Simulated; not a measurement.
# FePt3 (Isoferroplatinum): which magnetic order is lowest

Aim: find out whether FePt3 (Isoferroplatinum) carries moments, and which collinear order costs least.

Method: PBEsol; plane-wave spin-polarised DFT, collinear, PAW, self-consistent single point; PAW set soft_1.

## (1) The structure

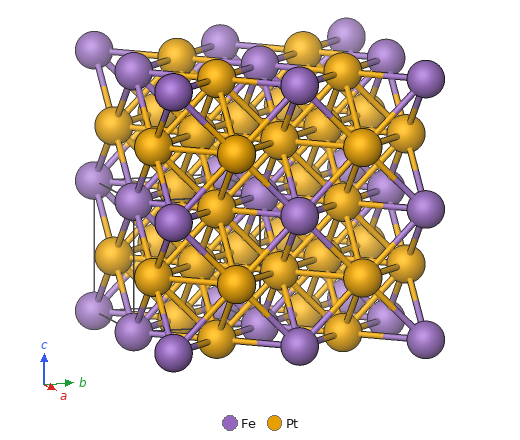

Start, viewed slightly off an axis; iron purple, platinum orange. 2×2×2 cells are drawn. Some periodic images of atoms are drawn too.

## (2) Start 1: ferro +

A self-consistent run from these starting moments shows which magnetic state they lead to.

All moments start parallel, the simplest order.

input.yaml

```yaml
crystal:
  lattice:
    - [3.864, 0.0, 0.0]
    - [0.0, 3.864, 0.0]
    - [0.0, 0.0, 3.864]
  atoms:
    - { symbol: Fe, position: [0.0, 0.0, 0.0], spin: 2.8 }
    - { symbol: Pt, position: [0.0, 0.5, 0.5] }
    - { symbol: Pt, position: [0.5, 0.0, 0.5] }
    - { symbol: Pt, position: [0.5, 0.5, 0.0] }
magnetization:
  spin_polarized: true
kpoints:
  mp_grid: { grid: [10, 10, 10] }
hamiltonian:
  xc: pbesol
  pseudopotentials: { kind: paw, paw: { folder: soft_1 }, xc_functional: pbe }
scf:
  occupations: { method: fermi_dirac, width: 0.1 }
  lower_state_search: "off"
checkpoint:
  write: ground.run
  compress: false
  write_wavefunctions: false
  write_every: 100000
```

Command:

```console
$ dft run input.yaml --threads 4 --pin off --max-ram 8192MiB --backend cpu --events-out ev --progress --plain --runs-dir out
```

Then come: start 2: antiferro q=(1/2,1/2,1/2) +−; start 3: antiferro q=(0,1/2,1/2) +−; start 4: antiferro q=(0,0,1/2) +−; energies of the orders; do the couplings give these energies?. Settings of the main run: cutoff 420 eV, 10×10×10 k-mesh, Fermi-Dirac occupations, smearing width 0.1 eV, search for lower states off, start orbitals atoms, PAW set soft 1.

Q: Predict the largest site moment in that state.

Of the runs that finished, the antiferromagnetic state from the start «antiferro q=(0,1/2,1/2) +−» lies lowest, with moments up to 3.24 μB, 18 meV a magnetic atom below the next, another antiferromagnetic state. The moments on Fe change by no more than 3 % between the orders, so they keep their size. A coupling run on the lowest state with moments reads a negative rotation (-36 meV a cell at q = (0.00, 0.00, -0.50) of its cell, a point of a coarse mesh), so another order, collinear or not, may lie lower; for orders in the ranking the self-consistent energies outweigh this reading.

```
lowest state found                : antiferromagnetic (started as antiferro q=(0,1/2,1/2) +−)
largest site moment in that state : 3.24 μB
net moment a cell in that state   : 0 μB
next state                        : antiferromagnetic, 18.3 meV a magnetic atom higher
```

The couplings rank the orders otherwise than the self-consistent runs; why was not tested. These are free energies at a smearing of 0.1 eV; extrapolated to zero width the step to the next state is 22.5 meV a magnetic atom.

Measured cost of this study's runs, whether or not they are used above (PBEsol, spin-polarised, FePt3, cutoff 420 eV), all on 4 threads of Arm Neoverse V2, shared host:

| run | atoms | k-mesh | wall time |
| --- | --- | --- | --- |
| SCF | 4 | 10×10×10 | 7.3 s |
| SCF | 8 | 5×10×10 | 7.8 s |
| SCF | 8 | 10×5×10 | 24 s |
| SCF | 8 | 10×10×5 | 16 s |
| SCF, exchange couplings and bands, from a saved state | 8 | 10×5×10 | 28 min |

Each time is that of one step. Some steps read the files of earlier runs, which need not all be listed here.

[Logs and program files are shortened in this print: banners, set-up blocks, solver, clock and traceback lines can be left out without a mark of their own.]

[Logs are printed without paths, hosts, clocks, repeated set-up lines and the standing remarks that a program may print on its own settings, such as how far it seeks lower states.]

[Hosts, paths, dates, database ids (printed as entryN), source tags and the programs' standing remarks are cut or masked in the printed files.]

[Where a cell is said to come from a database of computed structures, the database is the Materials Project.]
